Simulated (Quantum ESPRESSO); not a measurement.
# How the 5d states of Ta change at the (110) surface

A free-standing slab of Ta with (110) faces, 6 atomic layers thick. Computed with PBEsol in Quantum ESPRESSO (a plane-wave cutoff of 544 eV and 22 × 22 × 1 k-points). Curves are smoothed (Gaussian, σ = 0.15 eV).

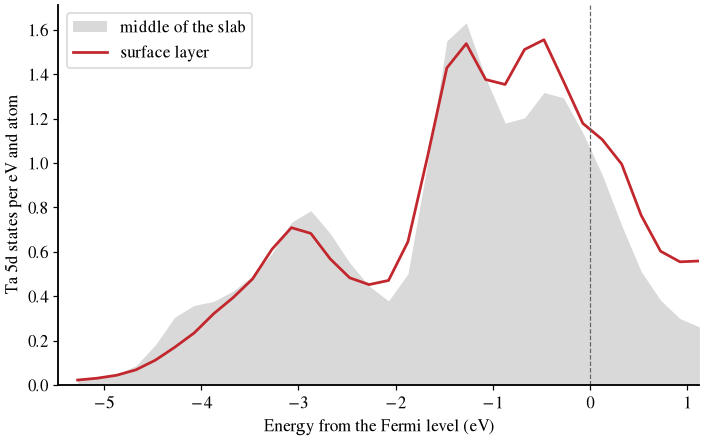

In the range drawn the filled Ta 5d states of a surface atom lie at −1.61 eV on average, those of an atom in the middle of the slab at −1.72 eV. At the Fermi level the two are alike to within a tenth.

The run has no spin–orbit coupling, which matters for Ta. So thin a slab has no true bulk in its middle.

Wall times in the study that this comes from, which may hold more runs than are used here (PBEsol, Ta, 6 atoms, k-mesh 22×22×1, cutoff 544.2 eV), all on 4 MPI ranks of Arm Neoverse V2, shared host:

| program | run | wall time |
| --- | --- | --- |
| Quantum ESPRESSO's pw.x | SCF | 8.8 min |
| Quantum ESPRESSO's projwfc.x | projections | 11 s |

Each time is that of one step. Some steps read the files of earlier runs, which need not all be listed here.

[This study's Quantum ESPRESSO runs used version 7.5.]
